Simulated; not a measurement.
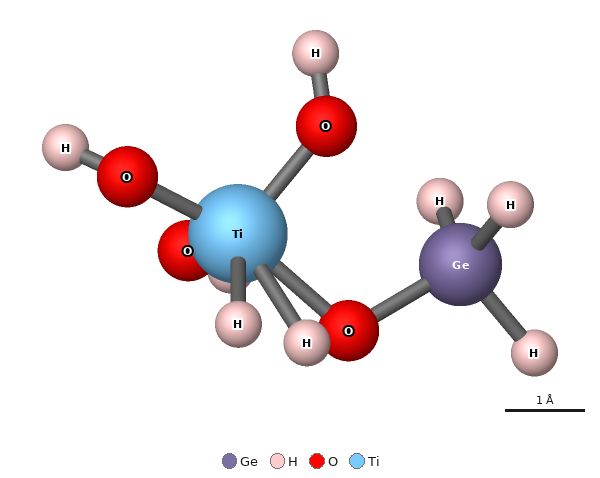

Fig. 1: The structure as given in the input (ball-and-stick view, seen at a tilt). Sticks mark near contacts. Bond lengths as drawn: Ge–H 1.51 to 1.52 Å, Ge–O 1.74 Å, H–O 0.96 Å, H–Ti 1.92 to 2.41 Å and O–Ti 1.73 to 1.89 Å.

**Geometry relaxation, with input and output: GeTiH8O4 (part 1 of 2)**

The run: geometry relaxation of GeTiH8O4. Method and program: RKS PBE0-D4/def2-SVP.

The input holds or restrains some coordinates. Figures and captions count atoms from 1; the log counts them from 0 in places.

**What the program printed**
```
Functional definition: PBE0
  name "PBE0"
  cite "Adamo & Barone, J. Chem. Phys. 110, 6158 (1999) doi:10.1063/1.478522"
  cite "Perdew, Burke & Ernzerhof, Phys. Rev. Lett. 77, 3865 (1996) doi:10.1103/PhysRevLett.77.3865"
  parent pbe
  parameter a = 0.25
  parameter kappa = 0.804
  parameter beta = 0.06672455060314922
  exchange = (1 - a)*pbe_x(kappa = kappa, mu = beta*pi^2/3) + a*exact_x
  correlation = pbe_c(beta = beta)
1755 factors; integrals over basis functions are off by at most 2.9e-4 eV
mean field evaluation 1: about -87899.8900 eV, gradient 1.0e2 eV
mean field evaluation 2: about -87666.1473 eV, gradient 3.9e2 eV
mean field evaluation 4: about -87914.8579 eV, gradient 3.4e1 eV
mean field evaluation 8: about -87917.1349 eV, gradient 2.0e-1 eV
mean field evaluation 16: about -87917.1853 eV, gradient 1.4e-4 eV
mean field -87917.18532818 eV, -3230.8969684021 hartree, gradient 5.0e-5 eV, S^2 0.000000; 0 other end points of the search recorded, 0 dependent functions left out
the calculation of the forces begins
reference -87917.18539907 eV, -3230.8969710074 hartree; 47, 47 occupied and 112, 112 virtual orbitals, 1755 factors
relax step   1: F+E_penalty+E_count = -87917.47868320 eV  Δ(F+E_penalty+E_count) = +0.000e0 eV  max|allowed force component| = 1.705e0 eV/Å  Δτ_max = 0.0000 Å  (31 SCF iters, accepted)
  distance Ge 0 - O 3 held at 1.736480 Å   reaction = -1.2253e0 eV/Å
  distance H 1 - H 2 held at 1.091325 Å   reaction = +2.1891e0 eV/Å
  distance Ge 0 - H 1 held at 3.761552 Å   reaction = -7.2584e-1 eV/Å
  distance H 2 - O 3 held at 1.354701 Å   reaction = +4.4107e-1 eV/Å
these checks for a lower state are left out or cut short: starts, cluster_reference, orbital_swaps, neighbouring_geometries, increment
1755 factors; integrals over basis functions are off by at most 3.3e-4 eV
mean field -87917.58023693 eV, -3230.9114810311 hartree, gradient 1.2e-5 eV, S^2 0.000000; 0 other end points of the search recorded, 0 dependent functions left out
[... from here on the field's lines of each further geometry are left out, up to the last ...]
relax step   2: F+E_penalty+E_count = -87917.86705962 eV  Δ(F+E_penalty+E_count) = -3.884e-1 eV  max|allowed force component| = 4.646e-1 eV/Å  Δτ_max = 0.1939 Å  (35 SCF iters, accepted)
relax step   3: F+E_penalty+E_count = -87917.97555437 eV  Δ(F+E_penalty+E_count) = -1.085e-1 eV  max|allowed force component| = 3.765e-1 eV/Å  Δτ_max = 0.1943 Å  (35 SCF iters, accepted)
relax step   4: F+E_penalty+E_count = -87918.03792725 eV  Δ(F+E_penalty+E_count) = -6.237e-2 eV  max|allowed force component| = 2.609e-1 eV/Å  Δτ_max = 0.1999 Å  (34 SCF iters, accepted)
relax step   5: F+E_penalty+E_count = -87918.03228869 eV  Δ(F+E_penalty+E_count) = +5.639e-3 eV  max|allowed force component| = 3.217e-1 eV/Å  Δτ_max = 0.1203 Å  (34 SCF iters, rejected (line search))
relax step   6: F+E_penalty+E_count = -87918.05557016 eV  Δ(F+E_penalty+E_count) = -1.764e-2 eV  max|allowed force component| = 1.062e-1 eV/Å  Δτ_max = 0.0585 Å  (36 SCF iters, accepted)
relax step   7: F+E_penalty+E_count = -87918.07010618 eV  Δ(F+E_penalty+E_count) = -1.454e-2 eV  max|allowed force component| = 7.421e-2 eV/Å  Δτ_max = 0.1000 Å  (35 SCF iters, accepted)
relax step   8: F+E_penalty+E_count = -87918.07083313 eV  Δ(F+E_penalty+E_count) = -7.270e-4 eV  max|allowed force component| = 1.038e0 eV/Å  Δτ_max = 0.1475 Å  (35 SCF iters, accepted)
relax step   9: F+E_penalty+E_count = -87918.10201859 eV  Δ(F+E_penalty+E_count) = -3.119e-2 eV  max|allowed force component| = 2.315e-1 eV/Å  Δτ_max = 0.2000 Å  (34 SCF iters, accepted)
relax step  10: F+E_penalty+E_count = -87918.12418870 eV  Δ(F+E_penalty+E_count) = -2.217e-2 eV  max|allowed force component| = 3.667e-1 eV/Å  Δτ_max = 0.2000 Å  (35 SCF iters, accepted)
relax step  11: F+E_penalty+E_count = -87918.11583027 eV  Δ(F+E_penalty+E_count) = +8.358e-3 eV  max|allowed force component| = 1.450e0 eV/Å  Δτ_max = 0.1952 Å  (35 SCF iters, rejected (line search))
relax step  12: F+E_penalty+E_count = -87918.13584871 eV  Δ(F+E_penalty+E_count) = -1.166e-2 eV  max|allowed force component| = 2.726e-1 eV/Å  Δτ_max = 0.0976 Å  (35 SCF iters, accepted)
relax step  13: F+E_penalty+E_count = -87918.14685062 eV  Δ(F+E_penalty+E_count) = -1.100e-2 eV  max|allowed force component| = 4.947e-1 eV/Å  Δτ_max = 0.0973 Å  (36 SCF iters, accepted)
relax step  14: F+E_penalty+E_count = -87918.16467492 eV  Δ(F+E_penalty+E_count) = -1.782e-2 eV  max|allowed force component| = 2.649e-1 eV/Å  Δτ_max = 0.1500 Å  (35 SCF iters, accepted)
relax step  15: F+E_penalty+E_count = -87918.16389243 eV  Δ(F+E_penalty+E_count) = +7.825e-4 eV  max|allowed force component| = 9.547e-1 eV/Å  Δτ_max = 0.1944 Å  (35 SCF iters, rejected (line search))
relax step  16: F+E_penalty+E_count = -87918.17533320 eV  Δ(F+E_penalty+E_count) = -1.066e-2 eV  max|allowed force component| = 1.730e-1 eV/Å  Δτ_max = 0.0972 Å  (35 SCF iters, accepted)
relax step  17: F+E_penalty+E_count = -87918.18492262 eV  Δ(F+E_penalty+E_count) = -9.589e-3 eV  max|allowed force component| = 1.464e-1 eV/Å  Δτ_max = 0.1000 Å  (35 SCF iters, accepted)
relax step  18: F+E_penalty+E_count = -87918.19036861 eV  Δ(F+E_penalty+E_count) = -5.446e-3 eV  max|allowed force component| = 2.331e-1 eV/Å  Δτ_max = 0.1500 Å  (35 SCF iters, accepted)
relax step  19: F+E_penalty+E_count = -87918.19653643 eV  Δ(F+E_penalty+E_count) = -6.168e-3 eV  max|allowed force component| = 1.801e-1 eV/Å  Δτ_max = 0.1359 Å  (35 SCF iters, accepted)
relax step  20: F+E_penalty+E_count = -87918.19878148 eV  Δ(F+E_penalty+E_count) = -2.245e-3 eV  max|allowed force component| = 1.253e-1 eV/Å  Δτ_max = 0.1281 Å  (35 SCF iters, accepted)
relax step  21: F+E_penalty+E_count = -87918.20078428 eV  Δ(F+E_penalty+E_count) = -2.003e-3 eV  max|allowed force component| = 2.525e-1 eV/Å  Δτ_max = 0.0591 Å  (35 SCF iters, accepted)
relax step  22: F+E_penalty+E_count = -87918.19982036 eV  Δ(F+E_penalty+E_count) = +9.639e-4 eV  max|allowed force component| = 3.553e-1 eV/Å  Δτ_max = 0.0276 Å  (36 SCF iters, rejected (line search))
the calculation of the forces begins
reference -87917.89552053 eV, -3230.9230674895 hartree; 47, 47 occupied and 112, 112 virtual orbitals, 1755 factors
relax step  23: F+E_penalty+E_count = -87918.20239820 eV  Δ(F+E_penalty+E_count) = -1.614e-3 eV  max|allowed force component| = 1.418e-2 eV/Å  Δτ_max = 0.0134 Å  (37 SCF iters, accepted)
```

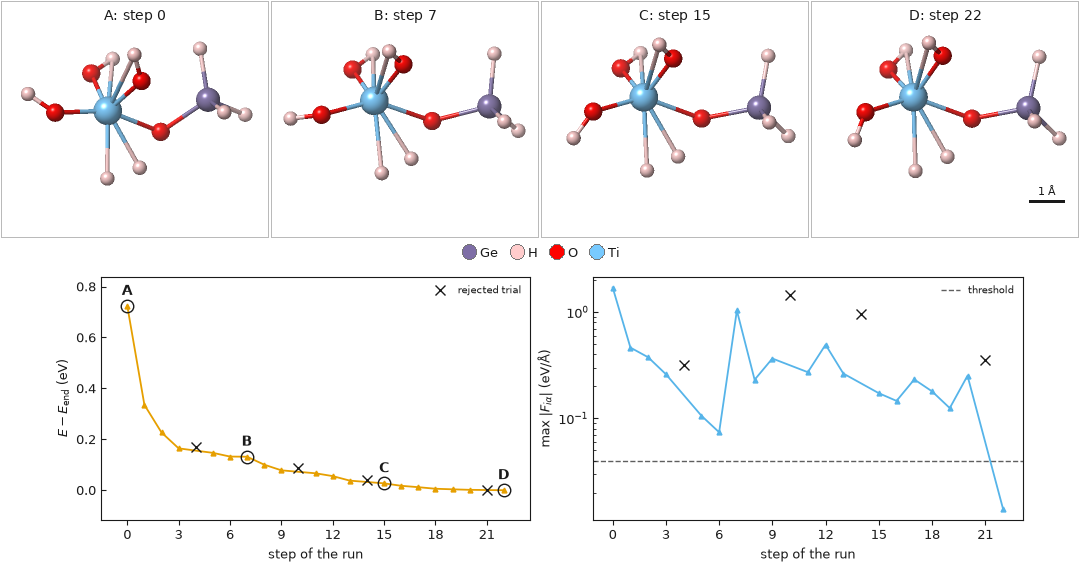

Fig. 2: Frames of the restrained relaxation (ball-and-stick view, seen at a tilt) above the curves, on which the letters mark them (the first geometry is step 0 here and step 1 in the log).

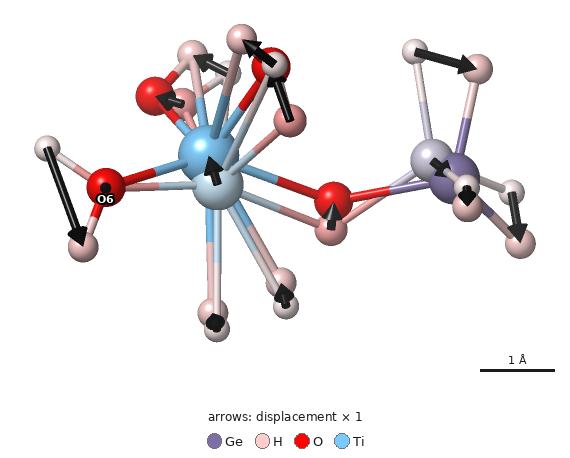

Fig. 3: Start (faint) and end (solid) with the displacements as black arrows, at true length (ball-and-stick view, seen at a tilt). The two geometries are laid on each other by the best rigid fit. After 22 geometry steps the energy has fallen by 0.724 eV. Largest force component: 1.7 eV/Å at the start, 0.014 eV/Å at the end. The line search rejected the trial steps at points 4, 10, 14, 21 (counted from 0) and went back. The largest move after the best rigid fit is that of H12, 1.55 Å. By element the largest moves are H 1.55 Å, O 0.82 Å, Ti 0.42 Å, Ge 0.39 Å. Among the contacts that change: H2–Ti5 1.973 → 2.144 Å, H3–Ti5 1.924 → 2.043 Å, Ti5–H13 2.516 → 2.449 Å, O4–Ti5 1.894 → 1.959 Å. Among the angles that change: Ge1–O4–Ti5 109.5° → 130.9°, Ti5–O7–H13 130.6° → 122.3°, Ti5–H13–O7 32.5° → 38.3°. (Atoms are counted from 1 in the order of the input.)

```
  distance Ge 0 - O 3 held at 1.736480 Å   reaction = -1.4462e0 eV/Å
  distance H 1 - H 2 held at 1.091325 Å   reaction = +1.9680e0 eV/Å
  distance Ge 0 - H 1 held at 3.761552 Å   reaction = -1.3053e-1 eV/Å
  distance H 2 - O 3 held at 1.354701 Å   reaction = +3.0564e-1 eV/Å
1755 factors; integrals over basis functions are off by at most 3.6e-4 eV
mean field -87917.89544905 eV, -3230.9230648628 hartree, gradient 2.2e-5 eV, S^2 0.000000; 1 other end points of the search recorded, 0 dependent functions left out
the calculation of the forces begins
reference -87917.89552053 eV, -3230.9230674895 hartree; 47, 47 occupied and 112, 112 virtual orbitals, 1755 factors
Total energy: -87918.20246968 eV, -3230.9343476626 hartree
Atom 0 at    -1.795201    -0.442608     1.376064 Å, force    -1.520452     0.004541     0.362124 eV/Å
Atom 1 at     1.324595    -1.757602    -0.263123 Å, force    -1.147590     0.565178     1.330141 eV/Å
Atom 2 at     0.626468    -1.420783     0.505096 Å, force     1.097040    -0.375408    -1.269503 eV/Å
Atom 3 at    -0.098210    -0.394107     1.011055 Å, force     1.575452    -0.187392    -0.427778 eV/Å
Atom 4 at     0.860733     0.316867    -0.542834 Å, force    -0.007426     0.001242     0.012299 eV/Å
Atom 5 at     1.677826    -0.098748    -2.070198 Å, force     0.001064    -0.005213    -0.014185 eV/Å
Atom 6 at    -0.620779     1.147117    -1.125360 Å, force     0.000341     0.000914    -0.004531 eV/Å
Atom 7 at     1.953827     1.487814     0.224435 Å, force     0.000846     0.000343    -0.000510 eV/Å
Atom 8 at    -2.553901    -1.139872     0.229969 Å, force     0.003225     0.000798     0.000910 eV/Å
Atom 9 at    -2.302793     0.994441     1.580931 Å, force    -0.000522    -0.003220    -0.002092 eV/Å
Atom 10 at    -1.945321    -1.254568     2.678215 Å, force     0.001207    -0.002990    -0.004080 eV/Å
Atom 11 at     1.937862    -0.918650    -2.498032 Å, force    -0.007130    -0.001409     0.013829 eV/Å
Atom 12 at    -0.735097     1.410682    -2.045074 Å, force    -0.000338     0.004208     0.002489 eV/Å
Atom 13 at     1.670089     2.069817     0.938956 Å, force     0.004284    -0.001592     0.000887 eV/Å
Dipole moment:    -0.261096    -0.056286    -0.157755 e Å
```

**Trajectory as extended XYZ (Å, eV, eV/Å), 16 of the 23 frames kept, from step=1 to step=23**
```
14
Properties=species:S:1:pos:R:3:forces:R:3 step=1 energy=-87917.47868
Ge   -1.5693   -0.1366    1.2610   -1.9902   0.2778   1.1103
H     1.1103   -2.0629   -0.5441   -1.0898   0.1572   1.3916
H     0.4603   -1.8210    0.2985    1.1197  -0.2825  -1.1388
O     0.0263   -0.7940    1.0680    0.9088  -1.4320   0.4063
Ti    0.8037   -0.1138   -0.5196   -0.0058   0.0706  -0.4861
O     1.7411   -0.0733   -1.9737    1.2807  -0.1520  -1.7050
O    -0.7773    0.4309   -1.1297   -0.6775   0.3747  -0.2901
O     1.6151    1.1991    0.2909    0.6170   1.1869   0.6341
H    -2.5596   -0.7539    0.3101   -0.3495  -0.1813  -0.3569
H    -1.5372    1.3797    1.2580    0.0562   0.4308  -0.0444
H    -1.9496   -0.5705    2.6703   -0.1421  -0.1128   0.5020
H     2.3518    0.5758   -2.3309    0.1306  -0.1112  -0.0485
H    -1.0019    1.1277   -1.7560    0.0618  -0.1541   0.0155
H     1.2864    1.6126    1.0973    0.0801  -0.0723   0.0100
14
Properties=species:S:1:pos:R:3:forces:R:3 step=2 energy=-87917.86706
Ge   -1.6456   -0.2168    1.3574   -1.6466   0.5540   0.6531
H     1.0038   -2.0506   -0.5836   -0.7441   0.3019   1.4995
H     0.4490   -1.7845    0.3177    0.7181  -0.0038  -1.3709
O    -0.0202   -0.7410    1.0431    1.4498  -1.0807  -0.1085
Ti    0.8391   -0.0371   -0.5635   -0.3077   0.1374  -0.4152
O     1.8411   -0.1006   -2.0230    0.4243  -0.0290  -0.4646
O    -0.7651    0.4918   -1.1668   -0.0229   0.2001  -0.0893
O     1.6720    1.2885    0.2587    0.1908   0.3426   0.2302
H    -2.6418   -0.8233    0.3631   -0.0280  -0.0519  -0.0065
H    -1.6325    1.3219    1.3198   -0.0869   0.0482   0.0247
H    -1.9888   -0.6518    2.7987    0.0128  -0.0924   0.0149
H     2.5169    0.4869   -2.3804   -0.0551  -0.1738   0.1010
H    -0.9967    1.1474   -1.8327    0.0774  -0.0987  -0.0322
H     1.3690    1.6690    1.0916    0.0180  -0.0540  -0.0361
14
Properties=species:S:1:pos:R:3:forces:R:3 step=4 energy=-87918.03793
Ge   -1.7197   -0.2993    1.4882   -1.5281   0.2729   0.5160
H     0.9246   -2.0095   -0.5690   -0.8412   0.5559   1.4975
H     0.3842   -1.6457    0.3066    0.7743  -0.4738  -1.3228
O    -0.0744   -0.5832    1.0108    1.4983  -0.5523  -0.5010
Ti    0.8130    0.0854   -0.6320   -0.0954   0.2609  -0.1676
O     1.8509   -0.1761   -2.0601    0.0758   0.0520  -0.0525
O    -0.7221    0.7281   -1.2866    0.0628   0.0606   0.0617
O     1.7568    1.3573    0.1836    0.0083  -0.0331  -0.0071
H    -2.6900   -0.9709    0.4946    0.0479   0.0283   0.0202
H    -1.9324    1.2284    1.5370   -0.0396  -0.0529   0.0193
H    -1.9155   -0.9071    2.8960    0.0397   0.0210  -0.0453
H     2.6960    0.2140   -2.3069   -0.0345  -0.0713   0.0507
H    -0.8670    1.2365   -2.0906    0.0379  -0.0553  -0.0374
H     1.4955    1.7418    1.0285   -0.0062  -0.0129  -0.0315
14
Properties=species:S:1:pos:R:3:forces:R:3 step=5 energy=-87918.03229 accepted=F
Ge   -1.7257   -0.3198    1.5092   -1.4175   0.2414   0.4818
H     0.8810   -2.1128   -0.5254   -0.8798   1.2346   1.4365
H     0.3634   -1.6275    0.3038    0.9161  -0.9111  -1.4809
O    -0.0850   -0.5478    0.9882    1.4662  -0.2154  -0.5980
Ti    0.8028    0.1335   -0.6492   -0.1280  -0.2662   0.1685
O     1.8448   -0.1644   -2.0669    0.0197   0.0197   0.0308
O    -0.7058    0.8135   -1.3148    0.0522   0.0599   0.0497
O     1.7720    1.3824    0.1687   -0.0213  -0.0470  -0.0655
H    -2.6930   -0.9914    0.5139    0.0307   0.0112   0.0177
H    -1.9932    1.1966    1.6002   -0.0184  -0.0306   0.0066
H    -1.8686   -0.9635    2.9050    0.0197   0.0058  -0.0297
H     2.7261    0.1637   -2.2746   -0.0414  -0.0649   0.0356
H    -0.8249    1.2542   -2.1618    0.0211  -0.0354  -0.0402
H     1.5060    1.7830    1.0039   -0.0193  -0.0020  -0.0131
14
Properties=species:S:1:pos:R:3:forces:R:3 step=7 energy=-87918.07011
Ge   -1.7374   -0.3288    1.5225   -1.3936   0.2278   0.4853
H     0.9204   -1.9874   -0.5595   -0.9020   0.6133   1.4468
H     0.3616   -1.6225    0.3040    0.8932  -0.3740  -1.3807
O    -0.0997   -0.5483    0.9885    1.4345  -0.3734  -0.5939
Ti    0.7945    0.1341   -0.6555   -0.0351  -0.0143   0.0067
O     1.8230   -0.1568   -2.0854    0.0551   0.0742   0.0079
O    -0.7015    0.8548   -1.3095    0.0016   0.0133  -0.0257
O     1.7855    1.3576    0.1739    0.0155  -0.0405  -0.0081
H    -2.6986   -1.0133    0.5326   -0.0088  -0.0068   0.0105
H    -2.0219    1.1835    1.6066   -0.0133  -0.0107   0.0091
H    -1.8598   -0.9665    2.9209    0.0001  -0.0108  -0.0041
H     2.7424    0.0800   -2.2487   -0.0668  -0.0677   0.0126
H    -0.8105    1.2397   -2.1863    0.0215  -0.0401   0.0263
H     1.5020    1.7737    0.9958   -0.0021   0.0097   0.0072
```

Run time: the PBE0-D4/def2-SVP run behind this (14 atoms in its input) took 44 s of wall time on one NVIDIA H100 GPU, with 4 threads of AMD EPYC 7R13. Command: `dft run in.yaml --threads 4 --pin off --events-out ev --progress --plain --max-ram 66560MiB --backend cuda --devices 0, --max-vram 37GiB`. The host and GPU were shared with other jobs. The program was a development build.
